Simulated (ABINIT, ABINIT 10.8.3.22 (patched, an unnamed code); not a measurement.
# Diamond (Fd-3m, 2 atoms a cell): G0W0 with ABINIT, start to end

How does a plane-wave GW calculation on Diamond (Fd-3m, 2 atoms a cell) run from the first input to the gap?

Method: LDA and many-body steps on it, plane waves, in ABINIT 10.8.3.22 (patched build).

**Experimental background.**

- Gap 5.47 eV: experimental band gap used as input; bulk crystal (quoted in “Enhanced Electron Emission Performance and Air‐Surface Stability in ScO‐Terminated Diamond for Thermionic Energy Converters”, 2024, pmc:11600692).

- Gap 5.5 eV: band gap, experimental literature value; bulk crystal (quoted in “Fermi level pinning by defects can explain the large reported carbon 1s binding energy variations in diamond”, 2019, arxiv:1902.02958).

Report form: the programs' logs are mostly left out.

## 1. Set-up

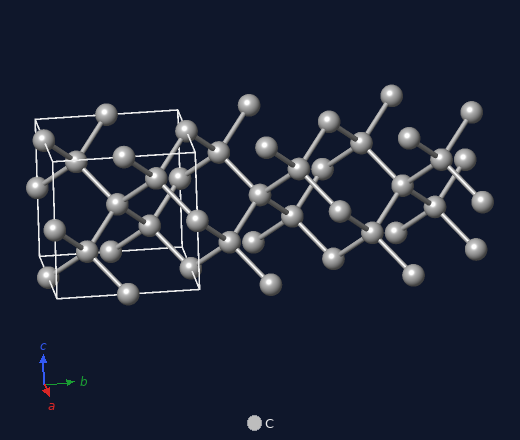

Start, viewed slightly off an axis; carbon light grey. 1×3×1 cells are drawn. This picture shows the conventional cell, with its axes. Some periodic images of atoms are drawn too.

The cell and positions come from the Crystallography Open Database and are kept as given unless a step says otherwise.

## 2. Ground state

This step: ABINIT 10.8.3.22 (patched build); DFT, LDA, plane waves, norm-conserving pseudopotentials.

The ground-state density comes first.

Contents of run.abi:

```
acell 3*1.0 Angstrom
rprim 
  -0.000000000000 1.783370000000 1.783370000000
  1.783370000000 -0.000000000000 1.783370000000
  1.783370000000 1.783370000000 0.000000000000
ntypat 1
znucl 6
natom 2
typat 1 1
xred 
  -0.000000000000 0.000000000000 0.000000000000
  0.250000000000 0.250000000000 0.250000000000
pp_dirpath "pseudos"
pseudos "C.upf"
ecut 37
ngkpt 10 10 10
nshiftk 1
shiftk 0 0 0
kptopt 1
chksymbreak 0
nband 9
occopt 1
tolvrs 1e-10
nstep 60
prtwf 0
optforces 0
optstress 0
indata_prefix "in"
outdata_prefix "out"
tmpdata_prefix "tmp"
```

Command:

```sh
> abinit run.abi > log
```

Elapsed: 5.9 s, on 1 MPI rank of Arm Neoverse V2, shared host; peak memory 0.06 GiB.

This step gave:

| Item | Value |
| --- | --- |
| total energy | -328.2734 eV |
| gap | 4.179 eV |
| k of the valence top | 0, 0, 0 |
| k of the conduction bottom | 0.4, 0.4, 0 |
| least direct gap | 5.561 eV |

The gap is indirect, with the least direct gap 1.38 eV higher.

## 3. Bands along the symmetry lines

The cheap functional maps the bands first; the places of the edges decide which points the dearer methods must see.

Contents of run.abi:

```
acell 3*1.0 Angstrom
rprim 
  -0.000000000000 1.783370000000 1.783370000000
  1.783370000000 -0.000000000000 1.783370000000
  1.783370000000 1.783370000000 0.000000000000
ntypat 1
znucl 6
natom 2
typat 1 1
xred 
  -0.000000000000 0.000000000000 0.000000000000
  0.250000000000 0.250000000000 0.250000000000
pp_dirpath "pseudos"
pseudos "C.upf"
ecut 37
iscf -2
irdden 1
kptopt 0
nkpt 50
kpt 
  0.00000000 0.00000000 0.00000000
  0.06250000 0.00000000 0.06250000
  0.12500000 0.00000000 0.12500000
  0.18750000 0.00000000 0.18750000
  0.25000000 0.00000000 0.25000000
  0.31250000 0.00000000 0.31250000
  0.37500000 0.00000000 0.37500000
  0.43750000 0.00000000 0.43750000
  0.50000000 0.00000000 0.50000000
  0.51562500 0.03125000 0.51562500
  0.53125000 0.06250000 0.53125000
  0.54687500 0.09375000 0.54687500
  0.56250000 0.12500000 0.56250000
  0.57812500 0.15625000 0.57812500
  0.59375000 0.18750000 0.59375000
  0.60937500 0.21875000 0.60937500
  0.62500000 0.25000000 0.62500000
  0.37500000 0.37500000 0.75000000
  0.32812500 0.32812500 0.65625000
  0.28125000 0.28125000 0.56250000
  0.23437500 0.23437500 0.46875000
  0.18750000 0.18750000 0.37500000
  0.14062500 0.14062500 0.28125000
  0.09375000 0.09375000 0.18750000
  0.04687500 0.04687500 0.09375000
  0.00000000 0.00000000 0.00000000
  0.06250000 0.06250000 0.06250000
  0.12500000 0.12500000 0.12500000
  0.18750000 0.18750000 0.18750000
  0.25000000 0.25000000 0.25000000
  0.31250000 0.31250000 0.31250000
  0.37500000 0.37500000 0.37500000
  0.43750000 0.43750000 0.43750000
  0.50000000 0.50000000 0.50000000
  0.50000000 0.46875000 0.53125000
  0.50000000 0.43750000 0.56250000
  0.50000000 0.40625000 0.59375000
  0.50000000 0.37500000 0.62500000
  0.50000000 0.34375000 0.65625000
  0.50000000 0.31250000 0.68750000
  0.50000000 0.28125000 0.71875000
  0.50000000 0.25000000 0.75000000
  0.50000000 0.21875000 0.71875000
  0.50000000 0.18750000 0.68750000
  0.50000000 0.15625000 0.65625000
  0.50000000 0.12500000 0.62500000
  0.50000000 0.09375000 0.59375000
  0.50000000 0.06250000 0.56250000
  0.50000000 0.03125000 0.53125000
  0.50000000 0.00000000 0.50000000
istwfk *1
nband 11
nbdbuf 2
tolwfr 1e-08
nstep 40
prtwf 0
prtvol 0
indata_prefix "in"
outdata_prefix "out"
tmpdata_prefix "tmp"
```

Command:

```sh
> abinit run.abi > log
```

It took 4.3 s on 1 MPI rank; peak memory 0.06 GiB.

This step gave:

* gap: 4.142 eV
* k of the valence top: 0, 0, 0
* k of the conduction bottom: 0.375, 0, 0.375
* least direct gap: 5.561 eV

The gap is 4.142 eV, −0.036 eV from the run before at this level.

The electronic bands at the labelled points (eV, zero at the top of the highest filled band; v1 is the highest filled band, c1 the lowest empty one):

```
    point      v4      v3     v2     v1     c1     c2     c3     c4
        Γ  -21.35    0.00   0.00   0.00   5.56   5.56   5.56  13.52
        X  -12.64  -12.64  -6.32  -6.32   4.76   4.76  16.62  16.62
        U  -12.79  -11.61  -9.38  -5.38   5.67  10.70  14.24  15.52
jump to K  -12.79  -11.61  -9.38  -5.38   5.67  10.70  14.24  15.52
        Γ  -21.35    0.00   0.00   0.00   5.56   5.56   5.56  13.52
        L  -15.51  -13.39  -2.81  -2.81   8.43   8.43   9.04  15.40
        W  -11.80  -11.80  -8.38  -8.38  10.50  10.50  12.35  12.35
        X  -12.64  -12.64  -6.32  -6.32   4.76   4.76  16.62  16.62
```

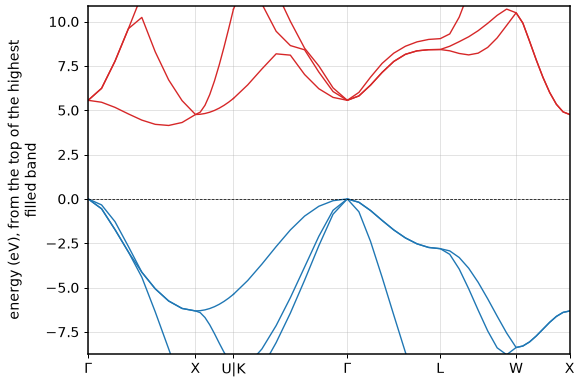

Electronic bands along the path; lines of filled and empty bands in two colours.

## 4. Empty states on the mesh, 6×6×6 mesh, 82 bands

The sums over transitions need many empty states on a uniform mesh; this step solves for them.

Contents of run.abi:

```
acell 3*1.0 Angstrom
rprim 
  -0.000000000000 1.783370000000 1.783370000000
  1.783370000000 -0.000000000000 1.783370000000
  1.783370000000 1.783370000000 0.000000000000
ntypat 1
znucl 6
natom 2
typat 1 1
xred 
  -0.000000000000 0.000000000000 0.000000000000
  0.250000000000 0.250000000000 0.250000000000
pp_dirpath "pseudos"
pseudos "C.upf"
ecut 37
ngkpt 6 6 6
nshiftk 1
shiftk 0 0 0
kptopt 1
chksymbreak 0
iscf -2
irdden 1
istwfk *1
nband 82
nbdbuf 6
tolwfr 1e-09
nstep 60
prtvol 0
indata_prefix "in"
outdata_prefix "out"
tmpdata_prefix "tmp"
```

Command:

```sh
> abinit run.abi > log
```

The job ended after 17 s (1 MPI rank; peak memory 0.07 GiB).

This step gave:

* gap: 4.162 eV
* k of the valence top: 0, 0, 0
* k of the conduction bottom: 0.3333, 0.3333, 0
* least direct gap: 5.561 eV
* k points computed: 16
* lowest point of the top converged band, above the valence top: 175.9665 eV

On this mesh the gap is 4.162 eV.

## 5. Screening, 6×6×6 mesh, 76 bands, screening to 217.7 eV

The RPA dielectric matrix is built and inverted for each q.

This step: RPA screening on LDA, plane waves, norm-conserving pseudopotentials.

Changes to run.abi since step 4:

```diff
@@ -20,10 +20,11 @@
 chksymbreak 0
-iscf -2
-irdden 1
 istwfk *1
-nband 82
-nbdbuf 6
-tolwfr 1e-09
-nstep 60
-prtvol 0
+occopt 1
+irdwfk 1
+optdriver 3
+nband 76
+ecuteps 8
+inclvkb 2
+awtr 1
+symchi 1
 indata_prefix "in"
```

Command:

```sh
> abinit run.abi > log
```

Elapsed: 29 s, on 1 MPI rank; peak memory 0.23 GiB.

Numbers from this step:

```yaml
eps_infinity_with_local_fields_on_this_mesh_along_the_program_s_q_direction: 5.799
the_same_without_local_fields: 6.226
plasma_frequency: 31.18 eV
plane_waves_in_the_screening_matrix: 65
```

Local fields lower ε∞ by 7 %. On a Γ-centred mesh this coarse the value itself is usually too large, while a short band sum pulls it down.

## 6. Self-energy, 6×6×6 mesh, 76 bands, screening to 217.7 eV

The self-energy is evaluated for the states that the input lists, and the levels follow from it, in one-shot runs by the linearised quasiparticle equation.

This step: G0W0 on LDA, plane waves, norm-conserving pseudopotentials.

Changes to run.abi since step 5:

```diff
@@ -23,8 +23,17 @@
 irdwfk 1
-optdriver 3
+optdriver 4
 nband 76
+gwcalctyp 0
+ecutsigx 37
+symsigma 1
+nkptgw 2
+kptgw 
+  0.0000000000 0.0000000000 0.0000000000
+  0.3333333333 0.3333333333 0.0000000000
+bdgw 
+  2 7
+  3 6
 ecuteps 8
-inclvkb 2
-awtr 1
-symchi 1
+irdscr 1
+ppmodel 1
 indata_prefix "in"
```

Command:

```sh
> abinit run.abi > log
```

Elapsed: 6 s, on 1 MPI rank; peak memory 0.23 GiB.

This step gave:

- G0W0 gap on the points computed: 5.616 eV
- starting gap on the mesh: 4.162 eV
- k of the valence top: 0, 0, 0
- k of the conduction bottom: 0.3333, 0.3333, 0
- Z at the valence top: 0.83
- Z at the conduction bottom: 0.84
- least direct G0W0 gap on the computed points: 7.340 eV

The gap on the mesh goes from 4.16 eV to 5.62 eV, a correction of +1.45 eV.

Limits: finite bands, cutoff and mesh; coarse k mesh. v1 is the top filled band, c1 the lowest empty one. The levels before and after the correction (eV, zero at the valence-band top of each column):

```
           conduction bottom  valence top
Kohn-Sham               4.16         0.00
     G0W0               5.62         0.00
```

```
                           level  energy (eV)
Kohn-Sham                Γ v3-v1        0.000
Kohn-Sham                Γ c1-c3        5.561
Kohn-Sham  (0.333 0.333 0) v2-v1       -5.326
Kohn-Sham     (0.333 0.333 0) c1        4.162
Kohn-Sham     (0.333 0.333 0) c2        7.721
     G0W0                Γ v3-v1        0.000
     G0W0                Γ c1-c3        7.340
     G0W0  (0.333 0.333 0) v2-v1       -5.620
     G0W0     (0.333 0.333 0) c1        5.616
     G0W0     (0.333 0.333 0) c2        9.247
```

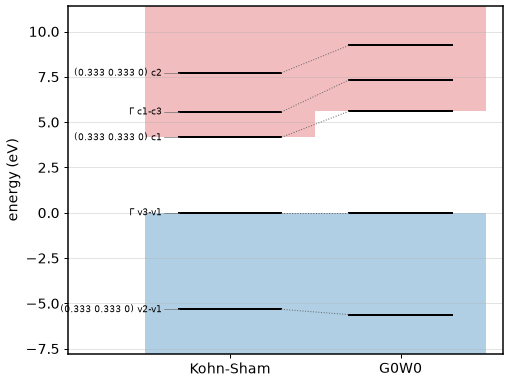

Levels before and after the correction. Shaded: valence and conduction bands.

## 7. Where the time went

Times are wall times on 1 MPI rank of Arm Neoverse V2, shared host, good to a factor of about two.

```
                          step   time  share  memory (GiB)
                  ground state  5.9 s   10 %          0.06
bands along the symmetry lines  4.3 s    7 %          0.06
      empty states on the mesh   17 s   27 %          0.07
                     screening   29 s   47 %          0.23
                   self-energy    6 s   10 %          0.23
```

## 8. Summary of results

```yaml
lda_gap: 4.14 eV, indirect
g0w0_gap_on_the_mesh: 5.62 eV
gw_settings: 6×6×6 mesh, 76 bands, screening to 217.7 eV, Godby-Needs plasmon pole
known_limits: not at the basis limit; coarse k mesh
```

G0W0 moves the gap on the mesh from 4.16 eV to 5.62 eV (+1.45 eV), with Z of 0.83 and 0.84 at the edges. Local fields lower the RPA ε∞ on this mesh from 6.23 to 5.80; a Γ-centred mesh this coarse tends to raise both, most where the direct gap is narrow, while a short band sum lowers them. Only 2 of the mesh's irreducible points were corrected, so a valley elsewhere could overtake. The dearest step here is «screening». Against experiment, by G0W0@LDA: the gap of 5.60 eV lies +0.13 eV from the measured 5.47 eV (kind not stated, quoted 2024); the gap of 5.60 eV lies +0.10 eV from the measured 5.5 eV (kind not stated, quoted 2019). The calculation has static nuclei and no excitons; a measured gap holds zero-point and thermal motion, which mostly lowers it. Bands and cutoff are finite, so the gap is not at the basis limit. The miss can reach some tenths of an eV and take either sign; the mesh is an error of its own. In the G0W0 run levels were corrected at 2 k points alone, so a gap called «on the mesh» is the least over those, and an edge elsewhere would be missed. The 6×6×6 mesh is coarse for this cell, which bears on the long-range parts of exchange and screening.

[Paths, hosts, dates, memory and timing lines, banners, echoed tables and standing remarks are left out of the program output.]

[Logs are printed without paths, hosts, clocks, repeated set-up lines and the standing remarks that a program may print on its own settings, such as how far it seeks lower states.]

[Runs of the session that timed out or met a known fault of the program may be left out.]

[Hosts, paths, dates, database ids (printed as entryN), source tags and the programs' standing remarks are cut or masked in the printed files.]

[G0W0 gaps are taken among the corrected bands and points alone; a level outside them can change the order at an edge.]

[Where the unnamed code stands beside ABINIT at settings called matched, ABINIT's density can come from a denser mesh and the files from another edition; pairs whose starting gaps differed by over 0.03 eV were left out, so agreement reads better than it is.]
